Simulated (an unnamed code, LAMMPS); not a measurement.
# A ladder of settings on amorphous polyisobutylene (as short chains C22H46) at 540 K (136 atoms)

One fixed geometry of amorphous polyisobutylene (as short chains C22H46) at 540 K (136 atoms) is solved on a ladder of settings. A setting counts as converged where the r.m.s. difference of forces stays under 1 % of the r.m.s. force.

Main program and level: unnamed code; Kohn-Sham DFT, PBE+D4, PAW (set soft_2), plane waves.

## Step 1: Set-up

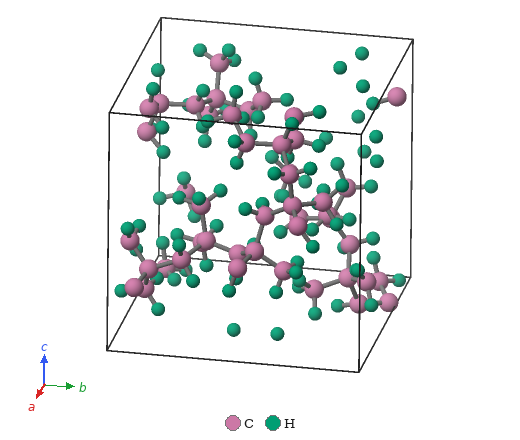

The starting structure, seen slightly off an axis (carbon pink, hydrogen teal). Bonds to atoms that aren't drawn are left out. Some periodic images of atoms are drawn too.

The cell holds 136 atoms: 44 C and 92 H. Cell: a = 11.106 Å, b = 11.106 Å, c = 11.106 Å, α = 90.0°, β = 90.0°, γ = 90.0°. 2 polyisobutylene chains of 5 units with methyl end groups placed at random, at 0.753 g/cm³; overlaps pushed apart, then 20 ps at 800 K with MMFF94 bonds, angles, torsions, charges and radii (Halgren, J. Comput. Chem. 17, 490 (1996)) in harmonic and 12-6 forms. Snapshot after 30 ps at 540 K and fixed volume.

What the set-up can't give: The network of contacts between molecules at the start is that of the classical potential that made the cell, and needn't be the one that DFT or experiment would give. The density was typed from a rule of thumb and may lie off the real one at this temperature. Only the Γ point is sampled in the main run, in a cell whose shortest periodic width is 11 Å.

## Step 2: Making the structure

A classical potential makes the cell.

This step: classical MD, MMFF94 bonds, angles, torsions, charges and radii (Halgren, J. Comput. Chem. 17, 490 (1996)) in harmonic and 12-6 forms; charges of ions scaled by 0.8 (LAMMPS 22 Jul 2025 - Update 4).

Contents of in.lmp:

```
# amorphous polyisobutylene
units real
atom_style full
boundary p p p
bond_style harmonic
angle_style harmonic
dihedral_style opls
improper_style harmonic
special_bonds lj 0 0 0.5 coul 0 0 0.75
read_data data.lmp
neigh_modify delay 0 every 1 check yes one 4000
comm_modify cutoff 12.0
timestep 0.5
thermo_style custom step time temp pe press density
thermo_modify norm yes
# push overlapping molecules apart
pair_style soft 2.6
pair_coeff * * 0.0
variable a equal ramp(1,60)
fix ad all adapt 1 pair soft a * * v_a
velocity all create 800 501249 mom yes dist gaussian
fix lim all nve/limit 0.03
fix lan all langevin 800 800 50 501250 zero yes
thermo 1000
run 3000 post no
unfix ad
pair_style lj/cut 9.0
pair_modify mix arithmetic tail yes
pair_coeff 1 1 0.0678 3.3680   # C
pair_coeff 2 2 0.0216 2.5400   # H
thermo 100
minimize 1e-5 1e-3 300 3000
reset_timestep 0
velocity all create 800 501251 mom yes dist gaussian
# [... 13 lines left out ...]
compute msd all msd com yes
thermo 7500
fix md all nvt temp 540 540 100
run 30000 post no
print "== T540: mean square displacement over the hold $(c_msd[4]:%.2f) A^2"
unfix md
uncompute msd
write_dump all custom T540.dump id type xs ys zs modify sort id
```

Started as:

```console
$ lmp -in in.lmp -log none -nocite
```

Numbers of over 12 decimals in the logs are rounded to 6 here.

Output:

```text
LAMMPS (22 Jul 2025 - Update 4)
Reading data file ...
  orthogonal box = (0 0 0) to (11.10623 11.10623 11.10623)
  136 atoms
  orthogonal box = (0 0 0) to (11.10623 11.10623 11.10623)
  134 bonds
  264 angles
  378 dihedrals
   Step          Time           Temp          PotEng         Press         Density
         0   0              800            1.4154073     -17988.01       0.75299917
      1000   500            595.6773       3.5395351      14176.437      0.75299917
      2000   1000           645.61301      3.6477572      28615.476      0.75299917
      3000   1500           567.4933       4.336974       27325.402      0.75299917
   Step          Time           Temp          PotEng         Press         Density
      3000   1500           567.4933       3.175314      -21053.074      0.75299917
      3100   1550           567.4933       0.76283683     6152.0886      0.75299917
      3200   1600           567.4933       0.74762981     6875.656       0.75299917
      3243   1621.5         567.4933       0.7466485      6728.8689      0.75299917
Minimization stats:
  Stopping criterion = energy tolerance
  Energy initial, next-to-last, final =
      3.17531404428728  0.746652953691634  0.746648495756359
  Force two-norm initial, final = 642.75198 1.5366761
  Iterations, force evaluations = 243 485
   Step          Time           Temp          PotEng         Press         Density
         0   0              800            0.7466485      9850.8941      0.75299917
      1000   500            543.9138       2.4411756      807.4053       0.75299917
      2000   1000           620.0325       2.3943547     -8629.7892      0.75299917
   Step          Time           Temp          PotEng         Press         Density
      2000   1000           620.0325       2.3943547     -8629.7892      0.75299917
[... 5 lines left out ...]
   Step          Time           Temp          PotEng         Press         Density
[... 4 lines left out ...]
   Step          Time           Temp          PotEng         Press         Density
[... 2 lines left out ...]
     52500   51500          568.62008      2.1441202     -910.62099      0.75299917
     60000   59000          555.3236       2.5008487     -760.10082      0.75299917
     67500   66500          510.67485      2.272203      -6337.7694      0.75299917
     72000   71000          497.64767      2.0850669     -9455.969       0.75299917
== T540: mean square displacement over the hold 4.92 A^2
```

The input also reads data.lmp (atoms, bonds and types; not printed here).

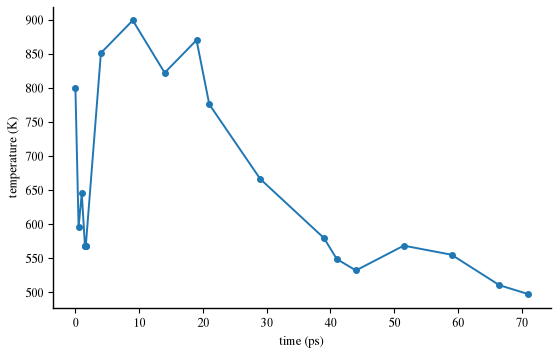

Temperature against time.

## Step 3: Plane-wave single point

This run is the reference for what follows, at a cutoff of 420 eV.

Contents of input.yaml:

```yaml
crystal:
  lattice:
    - [11.10623, 0.0, 0.0]
    - [0.0, 11.10623, 0.0]
    - [0.0, 0.0, 11.10623]
  atoms:
    - { symbol: C, position: [0.31924, 0.46781, 0.82022] }
    - { symbol: C, position: [0.23334, 0.39953, 0.73864] }
    - { symbol: C, position: [0.2142, 0.26472, 0.76911] }
    - { symbol: C, position: [0.14284, 0.22222, 0.66551] }
    - { symbol: C, position: [0.1322, 0.26, 0.88492] }
    - { symbol: C, position: [0.34008, 0.2077, 0.78757] }
    - { symbol: C, position: [0.36174, 0.07131, 0.79008] }
    - { symbol: C, position: [0.34917, 0.01799, 0.66153] }
    - { symbol: C, position: [0.49217, 0.05547, 0.82069] }
    - { symbol: C, position: [0.27231, 0.99361, 0.86683] }
    - { symbol: C, position: [0.28485, 0.97175, 0.0055] }
    - { symbol: C, position: [0.2918, 0.08723, 0.07075] }
    - { symbol: C, position: [0.16251, 0.9078, 0.03981] }
    - { symbol: C, position: [0.38177, 0.87329, 0.02944] }
    - { symbol: C, position: [0.44672, 0.84161, 0.16204] }
    - { symbol: C, position: [0.50719, 0.7201, 0.12696] }
    - { symbol: C, position: [0.54436, 0.93581, 0.19259] }
    - { symbol: C, position: [0.34666, 0.82801, 0.26074] }
    - { symbol: C, position: [0.36895, 0.75536, 0.37331] }
    - { symbol: C, position: [0.28228, 0.79995, 0.47003] }
    - { symbol: C, position: [0.49247, 0.76839, 0.43591] }
    - { symbol: C, position: [0.33766, 0.62318, 0.34975] }
    - { symbol: H, position: [0.41421, 0.47183, 0.78978] }
    - { symbol: H, position: [0.30845, 0.4385, 0.90758] }
    - { symbol: H, position: [0.28402, 0.5594, 0.81926] }
    - { symbol: H, position: [0.27452, 0.41492, 0.65232] }
    - { symbol: H, position: [0.14652, 0.44135, 0.74551] }
    - { symbol: H, position: [0.0568, 0.2735, 0.65944] }
    - { symbol: H, position: [0.10648, 0.1348, 0.68804] }
    - { symbol: H, position: [0.19597, 0.21777, 0.57874] }
    - { symbol: H, position: [0.17661, 0.3052, 0.96125] }
    - { symbol: H, position: [0.04766, 0.30179, 0.86731] }
    [... 98 atom lines left out ...]
    - { symbol: H, position: [0.70802, 0.13636, 0.20006] }
    - { symbol: H, position: [0.81922, 0.16487, 0.11658] }
    - { symbol: H, position: [0.79517, 0.01376, 0.1708] }
    - { symbol: H, position: [0.82606, 0.95706, 0.35554] }
    - { symbol: H, position: [0.73433, 0.06925, 0.42455] }
    - { symbol: H, position: [0.89022, 0.05481, 0.47356] }
kpoints:
  mp_grid: { grid: [1, 1, 1] }
hamiltonian:
  xc: pbe
  dispersion: d4
scf:
  occupations: { method: fixed }
output:
  forces: true
  stress: true
  populations: intrinsic
  dos:
    method: { smearing: { sigma: 0.15 } }
    de: 0.1
    projected: { site_lists: { C: [C], H: [H] } }
  eigenvalues: true
  write_density: true
  write_potential: true
  volumetric_format: npy
```

Started as:

```console
$ dft run input.yaml --threads 4 --pin off --max-ram 8192MiB --backend cpu --events-out ev --progress --plain --runs-dir out
```

Output:

```text
Engine: dft, aarch64-unknown-linux-gnu
Pseudopotentials: kind: paw
Pseudopotential: C, paw, valence charge 4, recommended cutoff 420 eV (normal), C.paw
Pseudopotential: H, paw, valence charge 1, recommended cutoff 420 eV (normal), H.paw
[... 5 lines on functional and potentials left out ...]
Crystal: 136 atoms, lattice volume = 1369.935 Å³
Basis set: ecut = 420 eV, 26865 PW (Γ), exchange–correlation on 150×150×150 points (8 copies of the dense FFT grid, shifted against one another)
Bands: 270, of which v1, the nominal top of the filled ones, is band 134 counted from 1 (133 counted from 0)
Symmetry: 1 space group operations
Space group: P1 (ITA 1), of the structure as read, at distance tolerance 1.1e-4 Å
k-points: 1
[... 5 lines on functional and potentials left out ...]
Initial density: superposition of atomic densities (neutral atoms: chi_scale 0, normalization atom), corrected by the library's trained network
Initial wavefunctions: pseudopotential atomic-orbital guess
Functional: x = pbe(κ = 0.804, μ = 0.219515), c = pbe(β = 0.066725)
SCF iter   1: F=—  HF=-12521.698745 eV  |F-HF|=—  |Δ(HF+E_count)|=         —  Δρ=4.36e-3  dr2=2.88e-1  ethr=1.77e-3  ⟨swp⟩=4.0  Hψ=932  notcnv=0  defer=131
preconditioner: auto → Resta (q_TF=auto, 2.079 Å⁻¹)  ε∞=2.2  [insulator: Δε(μ)=4.840 eV  Ē_g=15.279 eV  n_scr=202 (ndim 8)  ℏωp=16.4 eV  f_vac=0.297  ε∞_Penn≈2.2]
SCF iter   2: F=—  HF=-12521.682771 eV  |F-HF|=—  |Δ(HF+E_count)|=   1.60e-2  Δρ=1.83e-3  dr2=5.66e-2  ethr=1.08e-4  ⟨swp⟩=3.0  Hψ=447  notcnv=0  defer=134
SCF iter   3: F=—  HF=-12521.703616 eV  |F-HF|=—  |Δ(HF+E_count)|=   2.08e-2  Δρ=6.59e-4  dr2=8.83e-3  ethr=2.11e-5  ⟨swp⟩=4.0  Hψ=279  notcnv=0  defer=134
SCF iter   4: F=—  HF=-12521.708220 eV  |F-HF|=—  |Δ(HF+E_count)|=   4.60e-3  Δρ=1.76e-4  dr2=7.35e-4  ethr=3.29e-6  ⟨swp⟩=3.0  Hψ=236  notcnv=0  defer=134
SCF iter   5: F=—  HF=-12521.708410 eV  |F-HF|=—  |Δ(HF+E_count)|=   1.91e-4  Δρ=8.03e-5  dr2=1.27e-4  ethr=2.74e-7  ⟨swp⟩=3.0  Hψ=278  notcnv=0  defer=134
SCF iter   6: F=—  HF=-12521.708326 eV  |F-HF|=—  |Δ(HF+E_count)|=   8.49e-5  Δρ=2.13e-5  dr2=7.88e-6  ethr=4.75e-8  ⟨swp⟩=2.0  Hψ=274  notcnv=0  defer=134
SCF iter   7: F=—  HF=-12521.707251 eV  |F-HF|=—  |Δ(HF+E_count)|=   1.07e-3  Δρ=6.59e-6  dr2=8.25e-7  ethr=2.94e-9  ⟨swp⟩=2.0  Hψ=403  notcnv=0  defer=133
SCF iter   8: F=—  HF=-12521.707250 eV  |F-HF|=—  |Δ(HF+E_count)|=   8.05e-7  Δρ=2.77e-6  dr2=1.37e-7  ethr=3.73e-11  ⟨swp⟩=24.0  Hψ=2725  notcnv=0
SCF iter   9: F=-12521.707250 eV  HF=-12521.707250 eV  |F-HF|=3.65e-9  |Δ(HF+E_count)|=   6.65e-8  Δρ=6.44e-7  dr2=7.83e-9  ethr=3.73e-11  ⟨swp⟩=9.0  Hψ=1474  notcnv=0
SCF 1 converged in 9 iterations: F = -12521.707250 eV  dr2 = 7.83e-9
  greatest PAW one-centre occupation: 0.673 electrons in one spin orbital (limit 2), on the C atom at site 73 (counted from 0), in its partial waves of l = 0
WARN: The input density's exchange-correlation potential varies sharply where the density is thin. Do not read a vacuum level from v_tot or v_xc, or from such a field of the output density. On a cell that repeats whose density bears no net charge and no dipole along the vacuum's axis use v_es (v_loc + v_h of the components); [...]
SCF converged after 9 iterations
Free energy (F): -12521.707250 eV
Harris-Foulkes:  -12521.707250 eV  (|F-HF|=3.65e-9)
Internal energy: -12521.707250 eV  (E = F + TS)
E sigma→0 (E₀):  -12521.707250 eV
Fermi energy:    -1.990529 eV
--- Per-component energies (eV) ---
  E_band       = -1983.980360
  E_kinetic    = 5319.475607
  E_local      = -20024.529874  (includes V_loc(G=0)·N_el)
  E_nonlocal   = 1345.234652
  E_hartree    = 7727.037786
  E_xc         = -2963.645624
  E_vxc        = -3712.968646  (∫ρ·V_xc dr)
  E_paw        = -4424.043884  (= ΣΔE_a)
  E_vpaw       = -365.140048  (= ΣTr[D̂ρ^β])
  E_aug_tail   = -0.127432  (compensation charges beyond the density's cutoff)
  E_ewald      = 504.868183
  E_disp       = -5.976662  (pairwise vdW)
  E_smearing   = -0.000000  (= −TS)
  E_closure    = 0.000000  (closes the sum)
  Σ components = -12521.707250   (vs F -12521.707250, Δ=0.00e0)
--- Forces (eV/Å), atoms counted from 1 ---
  atom   1  C     -0.11097048     1.35446205    -1.72961141
  atom   2  C      1.19022035    -0.24470657     1.12468876
  atom   3  C      0.22534097     0.94648135     1.28643340
  atom   4  C     -0.87216962    -1.09199711    -1.17966699
  atom   5  C      1.01354829     0.39260664    -0.26298682
  atom   6  C     -1.48028958    -0.28232407     1.07166253
  atom   7  C     -0.67746547    -0.41900843    -0.39140179
  atom   8  C      1.36738700     4.03468657    -0.46913824
  atom   9  C      1.17014595    -0.56709001     0.41605312
  atom  10  C      0.38786392    -0.55607655     0.39604120
  atom  11  C     -1.26225955    -1.74094090    -0.21397075
  atom  12  C      2.09321024    -0.03971944     3.34598434
  atom  13  C     -0.31896471     1.79570515    -1.29289369
  atom  14  C      0.79498569     0.06740970     1.72696823
[...]
atom 135  H      0.67319233    -0.07773249     0.24822183
  atom 136  H      0.45691542    -0.09369346     0.98582265
  max |Σ_I F_I| component: 2.21e-5 eV/Å
--- Stress (GPa, compression-positive) ---
        0.923543      -0.455377       0.096796
       -0.455377       1.688227      -0.092923
        0.096796      -0.092923       1.002723
  P = ⅓ Tr σ = 1.2048 GPa (12.048 kbar)
--- Band table (eV) ---
  k-point 0: bands = ["-16.9360", "-16.9109", "-16.6403", "-16.5583", [... 254 levels ...], "10.5163", "10.5669", "10.6529", "10.6810", "10.7077", "10.7803", "10.8580", "10.8844", "10.9272", "10.9461", "10.9856", "10.9955"]
--- intrinsic populations: 136 sites ---
  site symbol       q [e]
     0      C      4.5425
     1      C      4.3262
     2      C      3.9406
[...]
135      H      0.8238
  spilling = 0.000000 (of n_electrons = 268.000000)
```

Elapsed: 31 s, on 4 threads of Arm Neoverse N1, shared host; peak memory 1.4 GiB; 2 min of CPU time.

Reading the cycles: dr2 is the Hartree energy of the density residual (eV), the measure of convergence; HF is the Harris–Foulkes estimate of the energy, which meets the free energy F at convergence.

The program notes that the exchange-correlation potential is rough where the density is thin.

Read from the output:

- free energy: -12521.7073 eV
- free energy per atom: -92.0714 eV/atom
- SCF cycles: 9
- pressure: 1.205 GPa
- r.m.s. force component: 1.028 eV/Å
- longest force: 4.848 eV/Å
- Fermi energy: -1.991 eV
- gap (highest filled to lowest empty level): 4.791 eV

The r.m.s. force component of 1.0 eV/Å and the pressure of 1.2 GPa set the scale for the differences below.

## Step 4: Support functions low

With localised support functions most steps grow linearly with size, though the diagonalisation grows faster unless the density matrix is cut; this run measures error and cost at this size.

This step: Kohn-Sham DFT, PBE+D4, PAW (set soft_2), localised support functions (low) (unnamed code).

input.yaml, the sections that differ from step 3:

```yaml
scf:
  occupations: { method: fixed }
  eigensolver: { kind: { support_functions: { accuracy: low } } }
  max_iter: 150
output:
  forces: true
  stress: true
  populations: true
  dos:
    method: { smearing: { sigma: 0.1 } }
    de: 0.1
    projected: { site_lists: { C: [C], H: [H] } }
  eigenvalues: true
# crystal, kpoints, hamiltonian: as in step 3
```

Output:

```text
Warning: scf.eigensolver.kind.support_functions: disabling space-group detection — the functions' gradient is summed over unrotated k-points, so no spatial operation reduces the k-mesh or symmetrises the density; time reversal is kept, so that k and −k are solved as one point where they differ and the mesh holds both, and exact exchange and, on two spinor components, a DFT+U term hold to it where the run has them: [...]
settings of this run that can trade accuracy for cost: scf.eigensolver.kind.support_functions; scf.eigensolver.kind.support_functions.accuracy: low [...]
[...]
Crystal: 136 atoms, lattice volume = 1369.935 Å³
Basis set: ecut = 420 eV, 26865 PW (Γ), exchange–correlation on 150×150×150 points (8 copies of the dense FFT grid, shifted against one another)
Bands: 161, of which v1, the nominal top of the filled ones, is band 134 counted from 1 (133 counted from 0)
Symmetry: 1 space group operations
k-points: 1
[...]
SCF iter   1: F=—  HF=-12567.813927 eV  |F-HF|=—  |Δ(HF+E_count)|=         —  Δρ=1.13e-1  dr2=2.04e2  ethr=1.00e-1
[...]
SCF iter   9: F=—  HF=-12522.132777 eV  |F-HF|=—  |Δ(HF+E_count)|=   3.15e-3  Δρ=5.49e-5  dr2=7.93e-5  ethr=2.17e-7  κ⁻¹=2.4e-6(r=7)
SCF iter  10: F=-12522.134448 eV  HF=-12522.134450 eV  |F-HF|=1.85e-6  |Δ(HF+E_count)|=   1.67e-3  Δρ=1.97e-5  dr2=1.08e-5  ethr=2.96e-8
SCF 1 converged in 10 iterations: F = -12522.146718 eV  dr2 = 1.08e-5
[...]
output.dos: on the support functions the solved levels are converged up to 6.936 eV from the Fermi level, so that the curves end at 6.356 eV, below the run's highest bands: a larger scf.n_extra_bands or scf.max_iter (beside forces or a stress its default or more) can extend them
SCF converged after 10 iterations
Stability not checked: this state was not tested for a lower state beside it, because the mixer in use, unlike msr1, does not test its closes by its own steps (another_mixer; see scf.mixing.algorithm and scf.lower_state_search)
Free energy (F): -12522.146718 eV
[...]
Internal energy: -12522.146718 eV  (E = F + TS)
E sigma→0 (E₀):  -12522.146718 eV
Fermi energy:    -1.991535 eV
[...]
Σ components = -12522.146718   (vs F -12522.146718, Δ=0.00e0)
--- Forces (eV/Å), atoms counted from 1 ---
  atom   1  C     -0.10603862     1.36095084    -1.72275702
  atom   2  C      1.18425192    -0.24103087     1.11548927
  atom   3  C      0.22609099     0.94606120     1.28691355
  atom   4  C     -0.87860601    -1.09566795    -1.18486984
[...]
atom 136  H      0.45071541    -0.09400994     0.97832644
  max |Σ_I F_I| component: 7.00e-3 eV/Å
--- Stress (GPa, compression-positive) ---
        0.893767      -0.451878       0.097959
       -0.451880       1.652546      -0.092368
        0.097959      -0.092362       0.969224
  P = ⅓ Tr σ = 1.1718 GPa (11.718 kbar)
--- Band table (eV) ---
[...]
--- Löwdin populations: 136 sites ---
  site symbol       q [e]
     0      C      4.4775
     1      C      4.2765
     2      C      3.9141
[...]
135      H      0.8112
  spilling = 0.010961 (of n_electrons = 268.000000)
[...]
```

Wall time 1.9 min (4 threads); peak memory 1.8 GiB.

The program notes that the band table was not solved further than the SCF left it and it switched symmetry off.

Keys that differ from the reference: support_functions.accuracy = "low" and scf.max_iter = 150.

Forces differ from the reference by 5.7 meV/Å r.m.s., 0.56 % of their size, within a tolerance of 1 %; the energy by -3.2 meV/atom and the pressure by -0.033 GPa. It took 1.9 min and 10 cycles; the reference's time can't be set against it, since the two runs asked for unlike analyses.

(Continued in part 2 of 3.)

[Logs are printed without paths, hosts, clocks, repeated set-up lines and the standing remarks that a program may print on its own settings, such as how far it seeks lower states.]

[Hosts, paths, dates, database ids (printed as entryN), source tags and the programs' standing remarks are cut or masked in the printed files.]

[The MMFF94 radii named for the starting cell were scaled by 0.96; in molecules described by MMFF94, hydrogen bound to N, O or S took a small fixed 12-6 site in their place.]
